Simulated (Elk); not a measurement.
# CaS: the dielectric function

Oldhamite (CaS) in the cubic space group Fm3̄m; a = 5.686 Å. Elk computed the response with PBEsol, for independent particles, on a mesh of 14 × 14 × 14 k-points, with Lorentzian lines of 0.20 eV full width, widened afterwards by a Gaussian of 0.41 eV to dampen the ripples of the k-mesh.

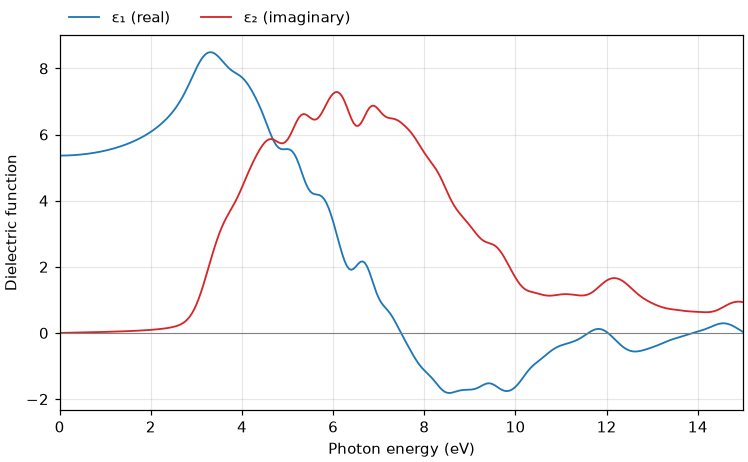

With the ions held still, the dielectric constant at zero frequency is 5.36; its root, 2.32, is the refractive index between the lattice vibrations and the gap. ε₂ is largest at 6.1 eV (7.28) and almost as large at 6.9 eV, with a further clear peak at 12.2 eV. ε₁ first turns negative at 7.5 eV. The smallest vertical gap on the mesh is 3.08 eV.

Small bumps, above all near the onset, can be left over from the k-mesh. The attraction between electron and hole is left out; it would move strength to lower energies. Local fields are left out too. The smallest gap of all, 2.26 eV on the mesh, is indirect; the weak absorption that sets in there needs phonons and is missing here. PBEsol as a rule gives too small gaps, so direct absorption probably starts at a higher energy in the real crystal.

Measured cost of this study's runs, whether or not they are used above (Elk, PBEsol, LAPW, CaS, 2 atoms, k-mesh 14×14×14), all on 4 threads of Intel Xeon Platinum 8259CL at 2.50GHz (Skylake/Cascade Lake), shared host:

| run | wall time |
| --- | --- |
| SCF | 8.4 s |
| independent-particle spectrum | 4.8 s |

Each time is that of one step. Some steps read the files of earlier runs, which need not all be listed here.
